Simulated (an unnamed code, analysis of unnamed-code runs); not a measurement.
# Charge state −1 of C_N in AlN (P6_3mc)

Aim: the structure, spin and electronic states of C_N in AlN (P6_3mc) with charge −1. The model is a cell of 128 host atoms with 1 N taken out and 1 C put in.

Program: the unnamed code. Level of theory: plane-wave PAW DFT, LDA; relaxation and single points of a defect supercell at fixed charge in a uniform background. Results are calculated unless marked as measured.

### 1. Starting point

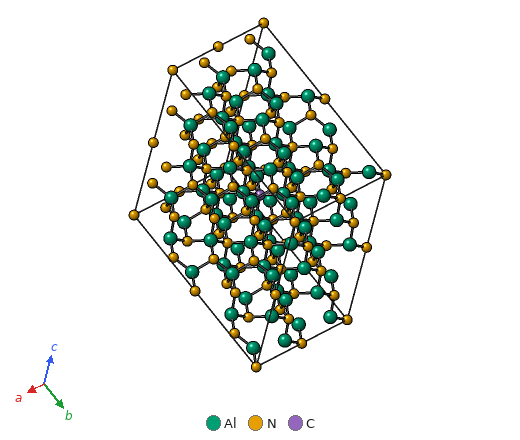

The starting structure, seen slightly off an axis (aluminium teal, nitrogen orange, carbon purple). Bonds to atoms that aren't drawn are left out. Some periodic images of atoms are drawn too.

The cell holds 128 atoms: 64 Al, 63 N and 1 C. Its edges and angles: a = 14.568 Å, b = 14.568 Å, c = 11.658 Å, α = 125.1°, β = 125.1°, γ = 94.5°. It derives from AlN (space group P6_3mc). Nearest the centre at fractional (0.553, 0.386, 0.500): C94 at 0.00 Å, Al117 at 1.88 Å, Al8 at 1.88 Å, Al86 at 1.88 Å, Al20 at 1.89 Å, N90 at 3.05 Å, N123 at 3.05 Å, N11 at 3.05 Å. The cell carries charge −1.

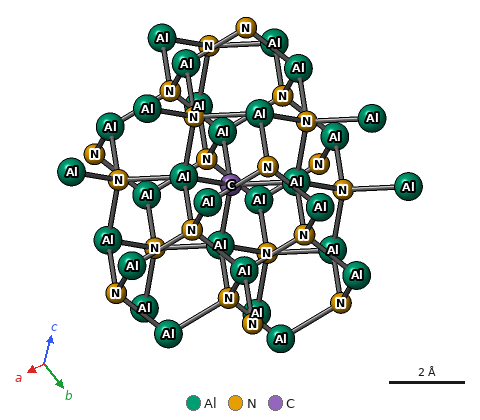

The atoms within 5 Å of the centre.

The host's dielectric constants go in as inputs: (4.50, 4.50, 4.73) for the electrons alone, (8.21, 8.21, 9.77) with the ions, from a response run on this crystal (DFPT, PBEsol) at that run's own cell.

The cell's shortest repeat is 11.7 Å.

### 2. Geometry, LDA

Each atom starts 0.05 Å or so off its site in a random direction: a symmetric start keeps its symmetry, and would miss off-centre moves and Jahn–Teller distortions. Forces are taken at the zone centre alone. The cell holds 1 electron more than the neutral one, with a uniform background that keeps it neutral on the whole.

The input, qm1.relax_smeared/input.yaml:

```yaml
crystal:
  lattice:
    - [-4.63315671, 2.67495427, 4.94327145]
    - [4.63315671, -2.67495427, 4.94327145]
    - [1.54438557, 2.67495427, -4.94327145]
  atoms:
    - { symbol: Al, position: [0.41517044, 0.08183711, 0.0] }
    - { symbol: Al, position: [0.41517044, 0.58183711, 0.5] }
    - { symbol: Al, position: [0.91517044, 0.08183711, 0.5] }
    - { symbol: Al, position: [0.91517044, 0.58183711, 0.0] }
    - { symbol: Al, position: [0.33183711, 0.16517044, 0.5] }
    - { symbol: Al, position: [0.33183711, 0.66517044, 0.0] }
    - { symbol: Al, position: [0.83183711, 0.16517044, 0.0] }
    - { symbol: Al, position: [0.83183711, 0.66517044, 0.5] }
    - { symbol: "N", position: [0.02282956, 0.35616289, 0.0] }
    - { symbol: "N", position: [0.02282956, 0.85616289, 0.5] }
    - { symbol: "N", position: [0.52282956, 0.35616289, 0.5] }
    - { symbol: "N", position: [0.52282956, 0.85616289, 0.0] }
    - { symbol: "N", position: [0.10616289, 0.27282956, 0.5] }
    - { symbol: "N", position: [0.10616289, 0.77282956, 0.0] }
    - { symbol: "N", position: [0.60616289, 0.27282956, 0.0] }
    - { symbol: "N", position: [0.60616289, 0.77282956, 0.5] }
  supercell: [2, 2, 2]
  defects: [{ substitution: { at: 93, symbol: C } }]
total_charge: -1
basis:
  ecutwfc: 420
  xc_grid: 2
hamiltonian:
  xc: lda
kpoints:
  mp_grid: { grid: [1, 1, 1] }
scf:
  occupations: { method: fermi_dirac, width: 0.01 }
  max_iter: 100
output:
  forces: true
  charged_corrections: { epsilon: [4.5, 4.5, 4.73], static_epsilon: [8.21, 8.21, 9.77] }
relax:
  f_tol: 0.01
  max_steps: 80
  random_displacement: { amplitude: 0.05, seed: 8 }
checkpoint:
  write: "../qm1.relax_smeared.run"
  compress: false
  write_wavefunctions: true
  write_every: 100000
```

On the command line:

```sh
> dft run input.yaml --threads 4 --pin off --max-ram 7536MiB --backend cpu --events-out ev --progress --plain --runs-dir out
```

Numbers of over 12 decimals in the logs are rounded to 6 here.

The program printed:

```text
[... repeated set-up lines and file paths are left out, and long positions are rounded to six places ...]
Engine: dft, x86_64-unknown-linux-gnu
Pseudopotentials: kind: paw
Pseudopotential: Al, paw, valence charge 3, recommended cutoff 420 eV (normal), Al.paw
Pseudopotential: N, paw, valence charge 5, recommended cutoff 420 eV (normal), N.paw
Pseudopotential: C, paw, valence charge 4, recommended cutoff 420 eV (normal), C.paw
Functional definition: SPW92
  exchange = slater_x
  correlation = pw_c
Crystal: 128 atoms, lattice volume = 1306.973 Å³
Basis set: ecut = 420 eV, 25531 PW (Γ), exchange–correlation on 200×200×160 points (8 copies of the dense FFT grid, shifted against one another)
Bands: 384, of which v1, the nominal top of the filled ones, is band 256 counted from 1 (255 counted from 0)
Symmetry: 1 space group operations
k-points: 1
Non-local potential: Al, projectors of the file, l = 0: 2, l = 1: 2, l = 2: 1
Non-local potential: N, projectors of the file, l = 0: 2, l = 1: 2, l = 2: 1
Non-local potential: C, projectors of the file, l = 0: 2, l = 1: 2, l = 2: 1
PAW form: soft (Blöchl's): semilocal exchange-correlation on the pseudo side does not see the compensation charge
PAW frozen core: Al, regenerated for the run's functional, and the local potential with it (the file was generated under x = pbe(κ = 0.804, μ = 0.219515), c = pbe(β = 0.066725))
PAW frozen core: N, regenerated for the run's functional, and the local potential with it (the file was generated under x = pbe(κ = 0.804, μ = 0.219515), c = pbe(β = 0.066725))
PAW frozen core: C, regenerated for the run's functional, and the local potential with it (the file was generated under x = pbe(κ = 0.804, μ = 0.219515), c = pbe(β = 0.066725))
PAW one-centre angular grid: Al, 110 points (default); XC on 64 Gauss nodes
PAW one-centre angular grid: N, 110 points (default); XC on 64 Gauss nodes
PAW one-centre angular grid: C, 110 points (default); XC on 64 Gauss nodes
Initial density: superposition of atomic densities (neutral atoms scaled as one to the charged cell's electrons: chi_scale 0, normalization atom), corrected by the library's trained network
Initial wavefunctions: pseudopotential atomic-orbital guess
Functional: x = slater, c = lda
SCF iter   1: F=—  HF=-56802.910842 eV  |F-HF|=—  |Δ(HF+E_count)|=         —  Δρ=1.07e-2  dr2=1.78e0  ethr=1.77e-3  ⟨swp⟩=6.0  Hψ=1754  notcnv=0  defer=57
preconditioner: auto → Resta (q_TF=auto, 2.334 Å⁻¹)  ε∞=4.2  [insulator: Δε(μ)=3.561 eV  Ē_g=13.008 eV  σ=0.010 eV  W_gap=1.00  n_scr=288 (ndim 8)  ℏωp=23.2 eV  f_vac=0.000  D(μ)=0.00/eV (n_scr^D=0)  ε∞_Penn≈4.2]
SCF iter   2: F=—  HF=-56802.373429 eV  |F-HF|=—  |Δ(HF+E_count)|=   5.37e-1  Δρ=3.26e-3  dr2=9.09e-2  ethr=3.48e-4  ⟨swp⟩=2.0  Hψ=599  notcnv=0  defer=121
SCF iter   3: F=—  HF=-56802.345263 eV  |F-HF|=—  |Δ(HF+E_count)|=   2.82e-2  Δρ=1.49e-3  dr2=2.13e-2  ethr=1.78e-5  ⟨swp⟩=2.0  Hψ=463  notcnv=0  defer=121
SCF iter   4: F=—  HF=-56802.336964 eV  |F-HF|=—  |Δ(HF+E_count)|=   8.30e-3  Δρ=1.87e-4  dr2=3.70e-4  ethr=4.16e-6  ⟨swp⟩=3.0  Hψ=525  notcnv=0  defer=121
SCF iter   5: F=—  HF=-56802.337800 eV  |F-HF|=—  |Δ(HF+E_count)|=   8.36e-4  Δρ=8.51e-5  dr2=1.03e-4  ethr=7.23e-8  ⟨swp⟩=2.0  Hψ=580  notcnv=0  defer=121
SCF iter   6: F=—  HF=-56802.337776 eV  |F-HF|=—  |Δ(HF+E_count)|=   2.43e-5  Δρ=2.06e-5  dr2=4.88e-6  ethr=2.01e-8  ⟨swp⟩=2.0  Hψ=495  notcnv=0  defer=121
SCF iter   7: F=-56802.337774 eV  HF=-56802.337775 eV  |F-HF|=2.88e-7  |Δ(HF+E_count)|=   9.83e-7  Δρ=6.52e-6  dr2=5.25e-7  ethr=4.88e-10  ⟨swp⟩=4.0  Hψ=903  notcnv=0
SCF 1 converged in 7 iterations: F = -56802.337774 eV  dr2 = 5.25e-7
  greatest PAW one-centre occupation: 0.785 electrons in one spin orbital (limit 2), on the N atom at site 91 (counted from 0), in its partial waves of l = 0
relax step   1: F+E_penalty+E_count = -56802.33777427 eV  Δ(F+E_penalty+E_count) = +0.000e0 eV  max|allowed force component| = 1.680e0 eV/Å  Δτ_max = 0.0000 Å  (7 SCF iters, dr2 threshold 2.50e-6 eV, accepted)
[... the SCF cycles and remarks between the steps are left out from here to the last step ...]
relax step   2: F+E_penalty+E_count = -56804.67257361 eV  Δ(F+E_penalty+E_count) = -2.335e0 eV  max|allowed force component| = 1.022e0 eV/Å  Δτ_max = 0.0572 Å  (6 SCF iters, dr2 threshold 1.00e-4 eV, accepted)
relax step   3: F+E_penalty+E_count = -56805.83885018 eV  Δ(F+E_penalty+E_count) = -1.166e0 eV  max|allowed force component| = 5.231e-2 eV/Å  Δτ_max = 0.0499 Å  (6 SCF iters, dr2 threshold 6.53e-5 eV, accepted)
relax step   4: F+E_penalty+E_count = -56805.84045015 eV  Δ(F+E_penalty+E_count) = -1.600e-3 eV  max|allowed force component| = 2.144e-2 eV/Å  Δτ_max = 0.0072 Å  (6 SCF iters, dr2 threshold 1.71e-7 eV, accepted)
relax step   5: F+E_penalty+E_count = -56805.84010039 eV  Δ(F+E_penalty+E_count) = +3.498e-4 eV  max|allowed force component| = 1.352e-2 eV/Å  Δτ_max = 0.0033 Å  (5 SCF iters, rejected (line search))
SCF iter   1: F=—  HF=-56805.840099 eV  |F-HF|=—  |Δ(HF+E_count)|=         —  Δρ=2.29e-4  dr2=8.18e-4  ethr=1.65e-6  ⟨swp⟩=4.0  Hψ=883  notcnv=0  defer=121
SCF iter   2: F=—  HF=-56805.839855 eV  |F-HF|=—  |Δ(HF+E_count)|=   2.45e-4  Δρ=1.25e-4  dr2=2.33e-4  ethr=1.60e-7  ⟨swp⟩=2.0  Hψ=444  notcnv=0  defer=121
SCF iter   3: F=—  HF=-56805.839779 eV  |F-HF|=—  |Δ(HF+E_count)|=   7.51e-5  Δρ=1.63e-5  dr2=2.26e-6  ethr=4.56e-8  ⟨swp⟩=2.0  Hψ=456  notcnv=0  defer=121
SCF iter   4: F=—  HF=-56805.840679 eV  |F-HF|=—  |Δ(HF+E_count)|=   8.99e-4  Δρ=8.66e-6  dr2=9.07e-7  ethr=4.42e-10  ⟨swp⟩=2.0  Hψ=519  notcnv=0  defer=121
SCF iter   5: F=-56805.840678 eV  HF=-56805.840678 eV  |F-HF|=8.08e-10  |Δ(HF+E_count)|=   2.14e-7  Δρ=1.39e-6  dr2=1.24e-8  ethr=1.95e-11  ⟨swp⟩=2.0  Hψ=1154  notcnv=0
SCF 6 converged in 5 iterations: F = -56805.840678 eV  dr2 = 1.24e-8
relax step   6: F+E_penalty+E_count = -56805.84067845 eV  Δ(F+E_penalty+E_count) = -2.283e-4 eV  max|allowed force component| = 3.004e-3 eV/Å  Δτ_max = 0.0016 Å  (5 SCF iters, accepted)
NSCF: frozen V_eff on 1 k-points
the band table was solved once a step of the walk had ended and its energy, with any forces and stress, was formed, with the checks that follow a solve (1805 applications of the Hamiltonian). They found nothing against the state; [...]
SCF converged after 5 iterations
Free energy (F): -56805.840678 eV
Harris-Foulkes:  -56805.840678 eV  (|F-HF|=8.08e-10)
Internal energy: -56805.840678 eV  (E = F + TS)
E sigma→0 (E₀):  -56805.840678 eV
Fermi energy:    9.727619 eV
--- Per-component energies (eV) ---
  E_band       = 963.123566
  E_kinetic    = 10209.310152
  E_local      = -14153.761346  (includes V_loc(G=0)·N_el)
  E_nonlocal   = 3672.801772
  E_hartree    = 4856.671839
  E_xc         = -6453.275350
  E_vxc        = -6903.001271  (∫ρ·V_xc dr)
  E_paw        = -35951.203399  (= ΣΔE_a)
  E_vpaw       = -1575.574885  (= ΣTr[D̂ρ^β])
  E_aug_tail   = 0.005759  (compensation charges beyond the density's cutoff)
  E_ewald      = -18995.061571
  E_core_change = 8.671465  (= ΣΔE_core)
  E_smearing   = -0.000000  (= −TS)
  E_closure    = 0.000000  (closes the sum)
  E_deformation_potential = -17.577139  (in the stress; not in F)
  Σ components = -56805.840678   (vs F -56805.840678, Δ=0.00e0)
--- Forces (eV/Å), atoms counted from 1 ---
  atom   1  Al    -0.00004222     0.00097224     0.00008421
  atom   2  Al    -0.00143226     0.00056001    -0.00063127
  [... 5 atoms left out ...]
  atom   8  Al     0.00005786    -0.00067793     0.00074550
  [... 2 atoms left out ...]
  atom  11  N      0.00035377    -0.00147109    -0.00118329
  [... 8 atoms left out ...]
  atom  20  Al    -0.00048347     0.00047979     0.00167403
  [... 53 atoms left out ...]
  atom  74  N     -0.00057055     0.00009122     0.00027793
  [... 11 atoms left out ...]
  atom  86  Al     0.00015432    -0.00002192     0.00083844
  [... 3 atoms left out ...]
  atom  90  N      0.00080600     0.00005663    -0.00043726
  [... 1 atom left out ...]
  atom  92  N     -0.00077553     0.00028081    -0.00024965
  [... 1 atom left out ...]
  atom  94  C      0.00054621    -0.00133598    -0.00300440
  [... 22 atoms left out ...]
  atom 117  Al     0.00175740     0.00100209     0.00190787
  [... 5 atoms left out ...]
  atom 123  N     -0.00103240    -0.00000996     0.00048372
  [... 5 atoms left out ...]
  max |Σ_I F_I| component: 2.32e-5 eV/Å
--- Charged-cell corrections in eV (Makov–Payne, q = -1.000 e, ε = [8.210, 8.210, 9.770]) ---
  F (periodic)     = -56805.840678  (uncorrected; the corrections below are reported, never added to it)
  E_corr1          = +0.217697  (monopole, q²α_M/2ε̄L, of the cell on which ε is isotropic)
  F Makov-Payne    = -56805.622981  (F + E_corr1; no measured alignment; for a localised charge, not one spread in a band: unchecked)
  no potential alignment in this run, which stands beside a crystal: run the host's input off dft write-host-input, and read the two finished runs by dft place-levels (neither reads a slab, a wire or a sheet, whose cell leaves a vacuum)
--- Band table (eV) ---
  k-point 0: bands = ["-8.0752", "-7.3022", "-7.2881", "-7.1625", [... 376 left out ...] "17.4613", "17.4701", "17.7957", "17.9375"]
--- Relaxed structure (6 steps of the walk, 5 accepted, 0 SCFs on fresh bases) ---
  F+E_penalty+E_count = -56805.84067845 eV   max|allowed force component| = 3.004e-3 eV/Å
  atoms:
    - { symbol: Al, position: [0.207928, 0.041545, 0.000656] }
    - { symbol: Al, position: [0.208595, 0.290514, 0.249479] }
    [... 5 atoms left out ...]
    - { symbol: Al, position: [0.415856, 0.332142, 0.248565] }
    [... 2 atoms left out ...]
    - { symbol: N, position: [0.258806, 0.175883, 0.247854] }
    [... 8 atoms left out ...]
    - { symbol: Al, position: [0.459012, 0.291868, 0.499461] }
    [... 53 atoms left out ...]
    - { symbol: N, position: [0.509576, 0.427659, 0.244511] }
    [... 11 atoms left out ...]
    - { symbol: Al, position: [0.666966, 0.332360, 0.499450] }
    [... 3 atoms left out ...]
    - { symbol: N, position: [0.510407, 0.427481, 0.751067] }
    [... 1 atom left out ...]
    - { symbol: N, position: [0.764911, 0.427806, 0.499466] }
    [... 1 atom left out ...]
    - { symbol: C, position: [0.555135, 0.387630, 0.499447] }
    [... 22 atoms left out ...]
    - { symbol: Al, position: [0.666736, 0.583012, 0.750331] }
    [... 5 atoms left out ...]
    - { symbol: N, position: [0.764513, 0.682599, 0.754398] }
    [... 5 atoms left out ...]
```

Elapsed: 41 s, on 4 threads of Intel Xeon Platinum 8488C (Sapphire Rapids), shared host; peak memory 1.9 GiB.

The steps of the relaxation:

| step | energy less that of the first step (eV) | largest force component (eV/Å) |
| --- | --- | --- |
| 1 | 0.0000 | 1.6802 |
| 2 | -2.3348 | 1.0222 |
| 3 | -3.5011 | 0.0523 |
| 4 | -3.5027 | 0.0214 |
| 5 | -3.5023 | 0.0135 |
| 6 | -3.5029 | 0.0030 |

Relaxation step 5 was tried and not accepted.

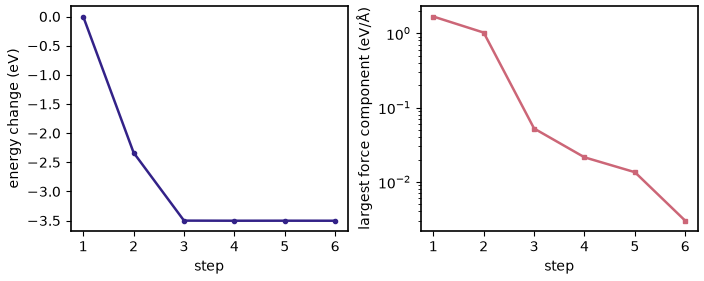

Energy and largest force along the relaxation.

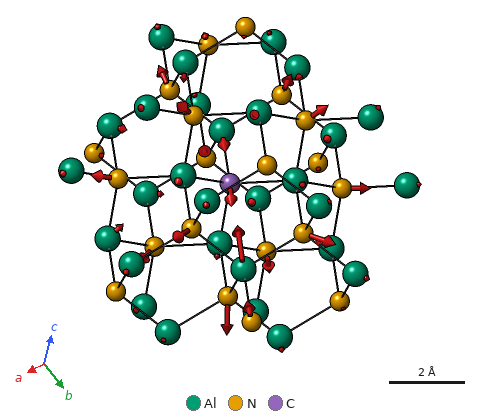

Displacements in the relaxation from the typed sites near the centre, exaggerated, the mean shift taken out; the longest in the cell stands for 0.07 Å.

The atoms that moved most (Å, from the sites as typed, ahead of the random displacement, the mean shift of all atoms taken out):

| atom | dx | dy | dz | length |
| --- | --- | --- | --- | --- |
| Al113 | 0.001 | -0.001 | -0.072 | 0.072 |
| N92 | -0.030 | 0.018 | 0.036 | 0.050 |
| N74 | 0.002 | -0.037 | 0.030 | 0.048 |
| N123 | 0.033 | 0.016 | 0.030 | 0.048 |
| C94 | -0.003 | 0.002 | 0.036 | 0.036 |
| N96 | -0.025 | 0.025 | 0.004 | 0.036 |
| N77 | -0.035 | 0.009 | 0.004 | 0.036 |
| N15 | -0.012 | -0.031 | -0.001 | 0.033 |

The largest force component ends at 0.0030 eV/Å, within the tolerance of 0.01 eV/Å. The energy fell by 3.50 eV, counted from the randomly displaced start.

Neighbours of C94 at the end:

| atom | distance (Å) |
| --- | --- |
| Al86 | 1.873 |
| Al117 | 1.874 |
| Al8 | 1.874 |
| Al20 | 1.897 |
| Al113 | 2.946 |
| N123 | 3.066 |
| N92 | 3.066 |
| N74 | 3.066 |
| N89 | 3.107 |
| N11 | 3.109 |
| N90 | 3.109 |
| N77 | 3.120 |
| N96 | 3.120 |
| N111 | 3.122 |
| N15 | 3.122 |
| N16 | 3.123 |

[end of part 1 of 2]

[Logs are printed without paths, hosts, clocks, repeated set-up lines and the standing remarks that a program may print on its own settings, such as how far it seeks lower states.]

[Hosts, paths, dates, database ids (printed as entryN), source tags and the programs' standing remarks are cut or masked in the printed files.]

[A defect's name tells the site on which it was built; relaxed atoms can leave that site.]

[For some hosts the program warned that the k-mesh of the response run may be too coarse for force constants and the static dielectric constant; such warnings are not shown here.]
